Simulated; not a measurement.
# C₂H₈BNO: trial inputs and their diagnosis

Aim: try 3 inputs for C₂H₈BNO as typed, read how each ends, and find what has to change.

Program: an electronic-structure code, Gaussian basis. Level of theory: the settings change from run to run. These are calculated values, not measurements.

**1. The relaxed structure**

An earlier PBE0-D4 in a triple-zeta def2 set relaxation fixed the geometry.

13 atoms, charge 0, spin multiplicity 1.

Atoms are counted from 1 here; the program's logs count them from 0.

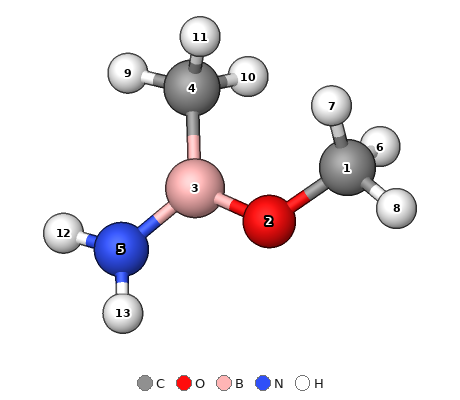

The geometry (carbon grey, oxygen red, boron pink, nitrogen blue, hydrogen white); atoms are numbered from 1 in the order of the file.

**2. Attempt 1**

The input, in.yaml:

```yaml
crystal:
  periodic: [false, false, false]
  atoms:
    - {symbol: C, position_ang: [-1.624551, 0.183947, 0.962544]}
    - {symbol: O, position_ang: [-0.790384, 0.890942, 0.082808]}
    - {symbol: B, position_ang: [0.372198, 0.340556, -0.404071]}
    - {symbol: C, position_ang: [0.853298, -1.110064, -0.015661]}
    - {symbol: N, position_ang: [1.113104, 1.156093, -1.276485]}
    - {symbol: H, position_ang: [-2.005011, -0.738904, 0.511151]}
    - {symbol: D, position_ang: [-1.109371, -0.075113, 1.894018]}
    - {symbol: H, position_ang: [-2.474732, 0.822956, 1.206446]}
    - {symbol: H, position_ang: [1.795310, -1.385657, -0.493736]}
    - {symbol: H, position_ang: [0.108944, -1.863013, -0.294661]}
    - {symbol: H, position_ang: [0.992086, -1.205523, 1.066261]}
    - {symbol: H, position_ang: [1.976415, 0.867094, -1.695927]}
    - {symbol: H, position_ang: [0.813093, 2.081886, -1.527885]}
basis:
  gaussian: {orbitals: def2-TZVPD}
hamiltonian: {xc: {name: wB97X-V}}
scf: {lower_state_search: off}
```

Command:

```console
$ dft run in.yaml --threads 4 --pin off --events-out ev --progress --plain --max-ram 10444MiB
```

The program printed:

```text
Error: YAML parse error: error: line 10 column 16: `D` is not an element symbol (H … Og, case-exact)
  --> <input>:10:16
   |
 8 |     - {symbol: N, position_ang: [1.113104, 1.156093, -1.276485]}
 9 |     - {symbol: H, position_ang: [-2.005011, -0.738904, 0.511151]}
10 |     - {symbol: D, position_ang: [-1.109371, -0.075113, 1.894018]}
   |                ^ `D` is not an element symbol (H … Og, case-exact)
11 |     - {symbol: H, position_ang: [-2.474732, 0.822956, 1.206446]}
12 |     - {symbol: H, position_ang: [1.795310, -1.385657, -0.493736]}
   |
```

It took 0.05 s on 4 threads of Intel Xeon Platinum 8488C, shared host.

What is wrong: Refused before any calculation. An element symbol is wrong. Fix: correct the symbol.

**3. Attempt 2**

The input, in.yaml:

```yaml
crystal:
  periodic: [false, false, false]
  atoms:
    - {symbol: C, position_ang: [-1.624551, 0.183947, 0.962544]}
    - {symbol: O, position_ang: [-0.790384, 0.890942, 0.082808]}
    - {symbol: B, position_ang: [0.372198, 0.340556, -0.404071]}
    - {symbol: C, position_ang: [0.853298, -1.110064, -0.015661]}
    - {symbol: N, position_ang: [1.113104, 1.156093, -1.276485]}
    - {symbol: H, position_ang: [-2.005011, -0.738904, 0.511151]}
    - {symbol: H, position_ang: [-1.109371, -0.075113, 1.894018]}
    - {symbol: H, position_ang: [-2.474732, 0.822956, 1.206446]}
    - {symbol: H, position_ang: [1.795310, -1.385657, -0.493736]}
    - {symbol: H, position_ang: [0.108944, -1.863013, -0.294661]}
    - {symbol: H, position_ang: [0.992086, -1.205523, 1.066261]}
    - {symbol: H, position_ang: [1.976415, 0.867094, -1.695927]}
    - {symbol: H, position_ang: [0.813093, 2.081886, -1.527885]}
basis:
  gaussian: {orbitals: "6-31++G**"}
total_charge: -2
magnetization: {spin_polarized: true, initial_magnetization: 0}
hamiltonian: {xc: {name: r2SCAN0}, dispersion: d3bjatm}
```

Launched as before.

The program printed (excerpt; [...] marks lines left out):

```text
Functional definition: r2SCAN0
  name "r2SCAN0"
  cite "Bursch, Neugebauer, Ehlert & Grimme, J. Chem. Phys. 156, 134105 (2022) doi:10.1063/5.0086040"
  cite "Furness, Kaplan, Ning, Perdew & Sun, J. Phys. Chem. Lett. 11, 8208 (2020) doi:10.1021/acs.jpclett.0c02405"
  cite "Furness, Kaplan, Ning, Perdew & Sun, J. Phys. Chem. Lett. 11, 9248 (2020) doi:10.1021/acs.jpclett.0c03077"
  parent r2scan
[...]
1441 factors; their error is unknown
[...]
mean field -6412.73138361 eV, -235.6635316420 hartree, gradient 5.1e-6 eV, S^2 0.861654; 14 other end points of the search recorded, 0 dependent functions left out
reference -6412.73140998 eV, -235.6635326111 hartree; 21, 21 occupied and 122, 122 virtual orbitals, 1441 factors
Total energy: -6412.80293762 eV, -235.6661612035 hartree
```

It took 29 s on 4 threads of Intel Xeon Platinum 8488C, shared host; peak memory 0.66 GiB.

**Diagnosis.** The run converged, but a converged run isn't a right one. The charge is far from anything that the molecule holds. It asks for charge -2; the species has 0. Its energy belongs to another ion. Fix: type the charge that the molecule really has.

**4. Attempt 3**

The input, in.yaml:

```yaml
crystal:
  periodic: [false, false, false]
  atoms:
    - {symbol: C, position_ang: [-1.624551, 0.183947, 0.962544]}
    - {symbol: O, position_ang: [-0.790384, 0.890942, 0.082808]}
    - {symbol: B, position_ang: [0.372198, 0.340556, -0.404071]}
    - {symbol: C, position_ang: [0.853298, -1.110064, -0.015661]}
    - {symbol: N, position_ang: [1.113104, 1.156093, -1.276485]}
    - {symbol: H, position_ang: [-2.005011, -0.738904, 0.511151]}
    - {symbol: H, position_ang: [-1.109371, -0.075113, 1.894018]}
    - {symbol: H, position_ang: [-2.474732, 0.822956, 1.206446]}
    - {symbol: H, position_ang: [1.795310, -1.385657, -0.493736]}
    - {symbol: H, position_ang: [0.108944, -1.863013, -0.294661]}
    - {symbol: H, position_ang: [0.992086, -1.205523, 1.066261]}
    - {symbol: H, position_ang: [1.976415, 0.867094, -1.695927]}
    - {symbol: H, position_ang: [0.813093, 2.081886, -1.527885]}
basis:
  gaussian: {orbitals: def2-mTZVPP, final_grid: {core_spheres: 1, valence_spheres: 1, degree: 3}}
hamiltonian: {xc: {name: r2SCAN}}
accuracy: high
output: {forces: true}
```

Launched as before.

The program printed (excerpt; [...] marks lines left out):

```text
Functional definition: r2SCAN
  name "r2SCAN"
  cite "Furness, Kaplan, Ning, Perdew & Sun, J. Phys. Chem. Lett. 11, 8208 (2020) doi:10.1021/acs.jpclett.0c02405"
  cite "Furness, Kaplan, Ning, Perdew & Sun, J. Phys. Chem. Lett. 11, 9248 (2020) doi:10.1021/acs.jpclett.0c03077"
  parent r2scan
[...]
3239 factors; integrals over basis functions are off by at most 2.3e-8 eV
[...]
mean field -6499.15218077 eV, -238.8394373598 hartree, gradient 2.6e-8 eV, S^2 0.000000; 2 other end points of the search recorded, 0 dependent functions left out
[...]
reference -6499.15218139 eV, -238.8394373825 hartree; 20, 20 occupied and 125, 125 virtual orbitals, 3239 factors
Total energy: -6499.15218139 eV, -238.8394373825 hartree
Atom 0 at    -1.624551     0.183947     0.962544 Å, force    -5.760924    50.529491   -24.225199 eV/Å
[...]
Atom 3 at     0.853298    -1.110064    -0.015661 Å, force   -48.237007    29.907505    18.515173 eV/Å
Atom 4 at     1.113104     1.156093    -1.276485 Å, force   -12.621075    -0.712521     8.304168 eV/Å
Atom 5 at    -2.005011    -0.738904     0.511151 Å, force     1.851518     2.010236   -26.580117 eV/Å
Atom 6 at    -1.109371    -0.075113     1.894018 Å, force    22.389285    17.175058     3.617119 eV/Å
Atom 7 at    -2.474732     0.822956     1.206446 Å, force    -0.253380     0.733445    -0.584501 eV/Å
Atom 8 at     1.795310    -1.385657    -0.493736 Å, force     0.068612     4.946911    -2.460081 eV/Å
Atom 9 at     0.108944    -1.863013    -0.294661 Å, force    12.304775   -14.697693   -39.270904 eV/Å
Atom 10 at     0.992086    -1.205523     1.066261 Å, force    41.066878     7.805097     6.485072 eV/Å
Atom 11 at     1.976415     0.867094    -1.695927 Å, force   -29.163879    17.300946    10.061064 eV/Å
Atom 12 at     0.813093     2.081886    -1.527885 Å, force     9.931060   -29.286356     7.645710 eV/Å
Dipole moment:    -0.993379    -3.385060     2.294602 e Å
```

It took 6.5 s on 4 threads of Intel Xeon Platinum 8488C, shared host.

**Diagnosis.** It ended without an error, which proves nothing about the input. The integration grid is far too coarse. Its energy carries the error of the grid. Cure: drop final_grid and take the default grid.

**5. How the tries ended**

```csv
attempt,level,ended,cause,time
1,wB97X-V/def2-TZVPD,refused,an element symbol is wrong,0.05 s
2,r2SCAN0/6-31++G**,converged,the charge is far from anything that the molecule holds,29 s
3,r2SCAN/def2-mTZVPP,converged,the integration grid is far too coarse,6.5 s
```

In words: 1 refused, 2 converged. A refusal costs next to no computing time. The dangerous case is the input that converges on a wrong geometry, charge, spin, basis or grid: often only a look at the input shows it.
